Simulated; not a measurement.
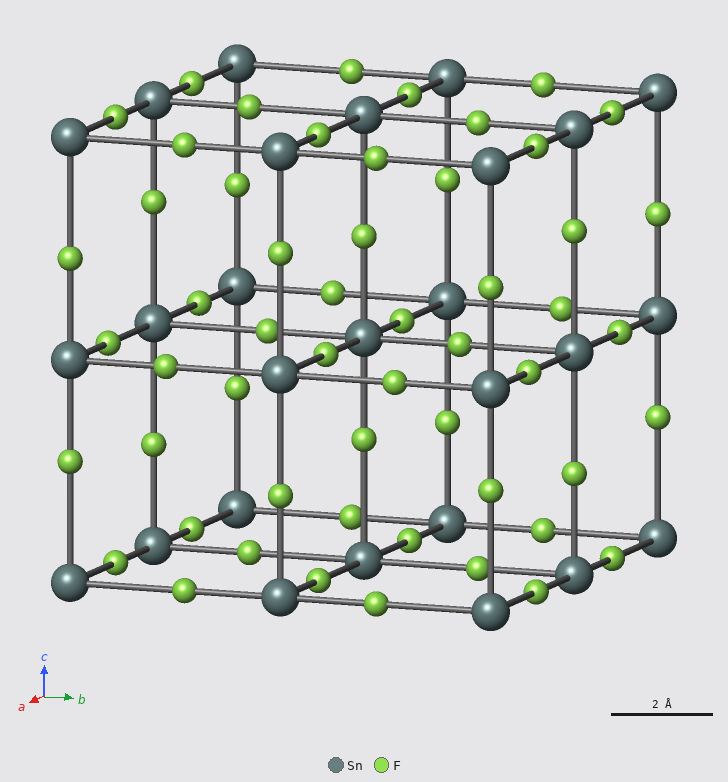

The input geometry (ball-and-stick view of the cell 4 times as large as that of the calculation, set on its symmetry axes, seen slightly off an axis). An atom can appear more than once, as a periodic image. Near neighbours in the periodic cell (some may lie outside the picture): Sn has 6 F at 2.05 to 2.45 Å; F has 2 Sn at 2.05 to 2.45 Å.

## Run report: SnF₃, single-point calculation

The run: single-point calculation of SnF₃ (Fm-3m, 8 atoms in the cell). Method and program: DFT, PBE, plane waves, PAW, no spin polarisation.

The structure derives from an entry of the Crystallography Open Database. The geometry comes from this level: r2scan-rvv10 (a point of a series of volumes). It belongs to a series of runs on one base structure; here: volume +12%. Figures and captions count atoms from 1; the log counts them from 0 in places.

### The input
```yaml
crystal:
  lattice:
    - [0.0, 4.5033695208, 4.5033695208]
    - [4.5033695208, 0.0, 4.5033695208]
    - [4.5033695208, 4.5033695208, 0.0]
  atoms:
    - { symbol: Sn, position: [0.0, 0.0, 0.0] }
    - { symbol: Sn, position: [0.5, 0.5, 0.5] }
    - { symbol: F, position: [0.7278737868, 0.2721262132, 0.2721262132] }
    - { symbol: F, position: [0.2721262132, 0.7278737868, 0.2721262132] }
    - { symbol: F, position: [0.2721262132, 0.7278737868, 0.7278737868] }
    - { symbol: F, position: [0.7278737868, 0.2721262132, 0.7278737868] }
    - { symbol: F, position: [0.2721262132, 0.2721262132, 0.7278737868] }
    - { symbol: F, position: [0.7278737868, 0.7278737868, 0.2721262132] }
kpoints:
  mp_grid: { grid: [2, 2, 2] }
hamiltonian:
  xc: pbe
scf:
  occupations: { method: fermi_dirac, width: 0.02 }
  n_extra_bands: 6
output:
  forces: true
  stress: true
  eigenvalues: true
basis:
  ecutwfc: 260
```

Run on 2 threads of Arm Neoverse V1, 24 GiB of memory available, shared host.

Command:
```bash
dft run input.yaml --threads 2 --pin off --max-ram 3686MiB --backend cpu --events-out ev --progress --plain --runs-dir out
```

### Log
```
Warning: basis.ecutwfc = 260 eV is below the records' recommended 420 eV, and the density's cutoff is lower with it unless basis.ecutrho_ratio is high enough to keep the records' density cutoff: compare with a run at a higher cutoff
scf.n_extra_bands = 6 over 35 filled bands (N_el = 70.0): the run solves 41 bands
Engine: dft, aarch64-unknown-linux-gnu
Pseudopotentials: kind: paw
Pseudopotential: Sn, paw, valence charge 14, recommended cutoff 420 eV (normal), Sn.paw
Pseudopotential: F, paw, valence charge 7, recommended cutoff 420 eV (normal), F.paw
Functional definition: PBE
  parameter kappa = 0.804
  parameter beta = 0.06672455060314922
  exchange = pbe_x(kappa = kappa, mu = beta*pi^2/3)
  correlation = pbe_c(beta = beta)
Crystal: 8 atoms, lattice volume = 182.660 Å³
Basis set: ecut = 260 eV, 1807 PW (Γ), exchange–correlation on 72×72×72 points (8 copies of the dense FFT grid, shifted against one another)
Bands: 41, of which v1, the nominal top of the filled ones, is band 35 counted from 1 (34 counted from 0)
Symmetry: 48 space group operations
Space group: Fm-3m (ITA 225), of the structure as read, at distance tolerance 5.7e-5 Å
k-points: 3 of 8
Non-local potential: Sn, projectors of the file, l = 0: 2, l = 1: 2, l = 2: 2, l = 3: 2
Non-local potential: F, projectors of the file, l = 0: 2, l = 1: 2, l = 2: 1
PAW form: soft (Blöchl's): semilocal exchange-correlation on the pseudo side does not see the compensation charge
PAW one-centre angular grid: Sn, 590 points (default); XC on 64 Gauss nodes
PAW one-centre angular grid: F, 110 points (default); XC on 64 Gauss nodes
Initial density: superposition of atomic densities (neutral atoms: chi_scale 0, normalization atom), corrected by the library's trained network
Initial wavefunctions: pseudopotential atomic-orbital guess
Functional: x = pbe(κ = 0.804, μ = 0.2195149727645171), c = pbe(β = 0.06672455060314922)
SCF iter   1: F=—  HF=-16887.525206 eV  |F-HF|=—  |Δ(HF+E_count)|=         —  Δρ=5.56e-2  dr2=1.51e0  ethr=1.77e-3  ⟨swp⟩=6.3  Hψ=476  notcnv=0
preconditioner: auto → Resta (q_TF=auto, 2.325 Å⁻¹)  ε∞=2.8  [insulator: Δε(μ)=2.610 eV  Ē_g=17.350 eV  σ=0.020 eV  W_gap=1.00  n_scr=50 (ndim 8)  ℏωp=23.0 eV  f_vac=0.367  D(μ)=0.00/eV (n_scr^D=0)  ε∞_Penn≈2.8  vacuum switching on, ρ_ref=2.2e-2 e/Å³]
SCF iter   2: F=—  HF=-16887.061656 eV  |F-HF|=—  |Δ(HF+E_count)|=   4.64e-1  Δρ=1.67e-2  dr2=1.99e-1  ethr=1.77e-3  ⟨swp⟩=2.0  Hψ=265  notcnv=0  defer=5
SCF iter   3: F=—  HF=-16887.043930 eV  |F-HF|=—  |Δ(HF+E_count)|=   1.77e-2  Δρ=9.22e-3  dr2=3.25e-2  ethr=2.84e-4  ⟨swp⟩=2.0  Hψ=183  notcnv=0  defer=5
SCF iter   4: F=—  HF=-16887.044118 eV  |F-HF|=—  |Δ(HF+E_count)|=   1.88e-4  Δρ=2.45e-3  dr2=2.43e-3  ethr=4.64e-5  ⟨swp⟩=2.7  Hψ=177  notcnv=0  defer=5
SCF iter   5: F=—  HF=-16887.044077 eV  |F-HF|=—  |Δ(HF+E_count)|=   4.10e-5  Δρ=3.47e-4  dr2=4.03e-5  ethr=3.47e-6  ⟨swp⟩=2.7  Hψ=219  notcnv=0  defer=5
SCF iter   6: F=—  HF=-16887.044489 eV  |F-HF|=—  |Δ(HF+E_count)|=   4.12e-4  Δρ=3.67e-5  dr2=1.27e-6  ethr=5.76e-8  ⟨swp⟩=2.0  Hψ=225  notcnv=0  defer=5
SCF iter   7: F=-16887.044489 eV  HF=-16887.044489 eV  |F-HF|=2.39e-9  |Δ(HF+E_count)|=   1.32e-7  Δρ=2.35e-6  dr2=1.03e-8  ethr=1.43e-10  ⟨swp⟩=10.7  Hψ=609  notcnv=0
SCF 1 converged in 7 iterations: F = -16887.044489 eV  dr2 = 1.03e-8
  greatest PAW one-centre occupation: 1.001 electrons in one spin orbital (limit 2), on the Sn atom at site 1 (counted from 0), in its partial waves of l = 2
```

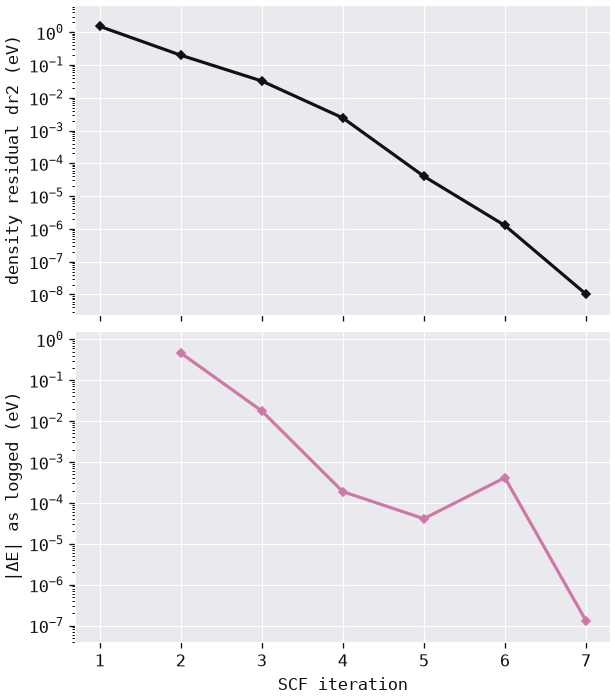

Convergence of the self-consistent field: density residual dr2 and size of the energy change against the SCF iteration. The residual falls at every step.

```
SCF converged after 7 iterations
Free energy (F): -16887.044489 eV
Harris-Foulkes:  -16887.044489 eV  (|F-HF|=2.39e-9)
Internal energy: -16887.044489 eV  (E = F + TS)
E sigma→0 (E₀):  -16887.044489 eV
Fermi energy:    1.114315 eV
--- Per-component energies (eV) ---
  E_band       = -787.682907
  E_kinetic    = 1676.959113
  E_local      = -7998.000436  (includes V_loc(G=0)·N_el)
  E_nonlocal   = 310.554633
  E_hartree    = 3569.545355
  E_xc         = -1257.234318
  E_vxc        = -822.544229  (∫ρ·V_xc dr)
  E_paw        = -9459.291380  (= ΣΔE_a)
  E_vpaw       = -1093.804464  (= ΣTr[D̂ρ^β])
  E_aug_tail   = 0.059847  (compensation charges beyond the density's cutoff)
  E_ewald      = -3729.637302
  E_smearing   = -0.000000  (= −TS)
  E_closure    = 0.000000  (closes the sum)
  Σ components = -16887.044489   (vs F -16887.044489, Δ=0.00e0)
--- Forces (eV/Å), atoms counted from 1 ---
  atom   1  Sn    -0.00000000    -0.00000000    -0.00000000
  atom   2  Sn     0.00000000    -0.00000000     0.00000000
  atom   3  F      0.63021112    -0.00000000    -0.00000000
  atom   4  F      0.00000000     0.63021112     0.00000000
  atom   5  F     -0.63021112     0.00000000    -0.00000000
  atom   6  F     -0.00000000    -0.63021112    -0.00000000
  atom   7  F     -0.00000000    -0.00000000     0.63021112
  atom   8  F     -0.00000000     0.00000000    -0.63021112
  max |Σ_I F_I| component: 1.11e-16 eV/Å
--- Stress (GPa, compression-positive) ---
       -5.536389      -0.000000      -0.000000
       -0.000000      -5.536389      -0.000000
        0.000000       0.000000      -5.536389
  P = ⅓ Tr σ = -5.5364 GPa (-55.364 kbar)
--- Band table (eV) ---
  k-point 0: bands = ["-22.5868", "-22.5868", "-22.2736", "-21.8800", "-21.8800", "-21.8800", "-20.4951", "-20.4951", "-20.4951", "-20.1886", "-20.1886", "-20.0890", "-20.0890", "-20.0890", "-19.4846", "-19.4846", "-7.8112", "-4.9626", "-4.9626", "-4.9626", "-3.0696", "-3.0696", "-3.0673", "-3.0673", "-3.0673", "-2.6256", "-2.5121", "-2.5121", "-2.5121", "-2.3540", "-2.3540", "-2.3540", "-2.0176", "-2.0176", "-2.0176", "4.3363", "5.2171", "5.2171", "5.2171", "7.2834", "9.5417"]
  k-point 1: bands = ["-22.5620", "-22.5620", "-22.2052", "-21.9173", "-21.9173", "-21.9152", "-20.4857", "-20.4796", "-20.4796", "-20.0803", "-20.0741", "-20.0741", "-19.9889", "-19.9889", "-19.6381", "-19.6381", "-7.0517", "-6.2981", "-4.4611", "-4.4611", "-3.5456", "-3.5456", "-2.9278", "-2.8856", "-2.7758", "-2.7758", "-2.5422", "-2.5422", "-2.3115", "-2.3115", "-2.2595", "-2.0306", "-2.0306", "-1.9987", "-0.7500", "2.4989", "5.9135", "5.9135", "6.5978", "7.7857", "8.9521"]
  k-point 2: bands = ["-22.5878", "-22.5794", "-22.2523", "-21.8677", "-21.8677", "-21.8672", "-20.4861", "-20.4834", "-20.4834", "-20.1808", "-20.0812", "-20.0777", "-20.0777", "-20.0380", "-19.6401", "-19.4691", "-7.0470", "-5.3878", "-4.8224", "-4.8224", "-4.7244", "-3.0443", "-2.9841", "-2.8453", "-2.6778", "-2.6778", "-2.6245", "-2.6245", "-2.3303", "-2.3303", "-2.3160", "-2.1087", "-2.1087", "-1.9472", "-0.2645", "3.6758", "5.3071", "5.3747", "5.3747", "8.8534", "8.8535"]
```

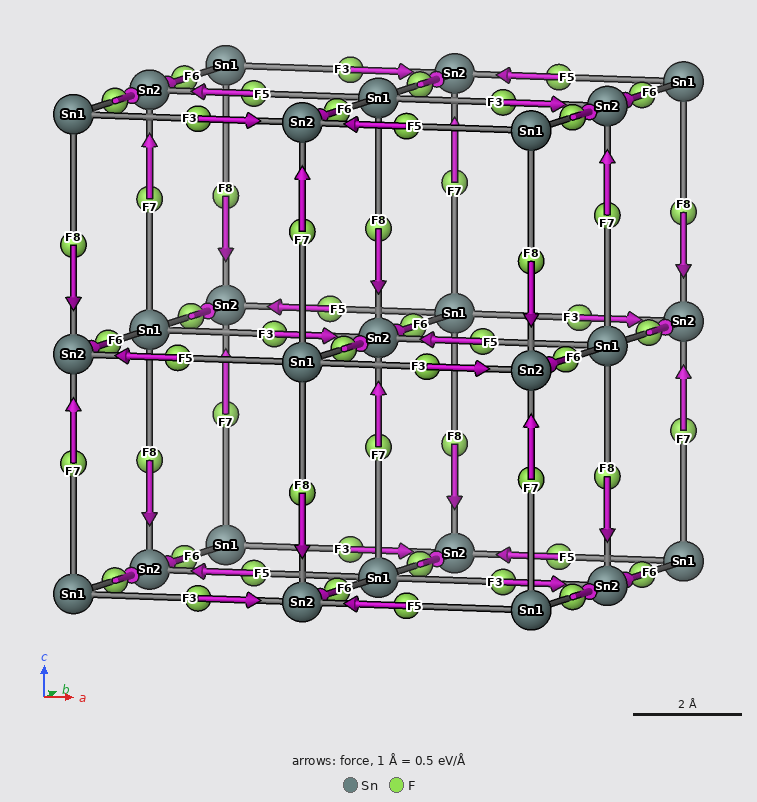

Forces on the atoms as pink arrows (ball-and-stick view of the cell 4 times as large as that of the calculation, set on its symmetry axes, seen slightly off an axis; atoms are numbered from 1 in the order of the input). The largest act on all 6 F atoms (0.63 eV/Å). The geometry is not a stationary point of this energy.

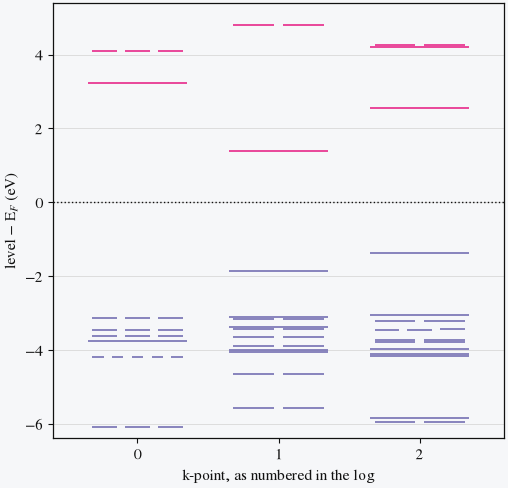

Kohn–Sham levels near the Fermi level (dotted) at the few k-points that the log prints; levels within 0.02 eV of each other stand side by side. Among these points the highest filled and lowest empty levels are 2.76 eV apart, which is the gap on the mesh.

### Summary

| quantity | value |
| --- | --- |
| outcome | converged |
| space group (tolerance 0.01 Å) | Fm-3m (225) |
| electrons treated | 70 |
| free energy | −16887.0445 eV |
| Fermi energy | 1.114 eV |
| gap on the k-point mesh | 2.76 eV |
| pressure | −5.54 GPa |
| largest force (length of the vector) | 0.630 eV/Å |
| wall time | 0.63 s (CPU time 1.1 s) |
| peak memory | 0.3 GiB |

### Remarks

Warnings of the run: the cutoff is below the recommended one.
